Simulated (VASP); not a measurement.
# Where the states of HfN lie

HfN (space group Fm3̄m, No. 225), a = 4.505 Å. Computed with PBE-D3(BJ) in VASP (11 × 11 × 11 k-points). The cell was relaxed with PBE-D3(BJ). Zero is the Fermi level.

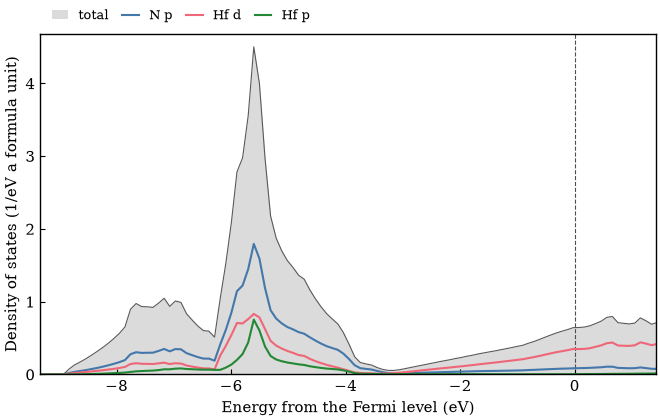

The density of states at the Fermi level is 0.64 per eV and formula unit; within 0.3 eV of it the states are mostly Hf d (about 55 %), then N p (15 %). The filled states reach without a break from zero down to about −8.8 eV and hold 7 electrons a formula unit; taken together they are a mix of N p (35 %) and Hf d (25 %). The uppermost eV alone is mostly Hf d (about 55 %), then N p (15 %). The run's other 8 electrons a formula unit lie deeper. Shares are parts of the total, and like the curves by orbital they count only what lies inside spheres round the atoms. Spin–orbit coupling is left out; with Hf in the crystal it would split and shift some of these bands.

Cost of the run (VASP, SCF and DOS, PBE+D3(BJ), HfN, 2 atoms, k-mesh 11×11×11, cutoff 520 eV): 10 s of wall time on 2 MPI ranks of Intel Xeon Platinum 8259CL at 2.50GHz (Skylake/Cascade Lake), shared host.
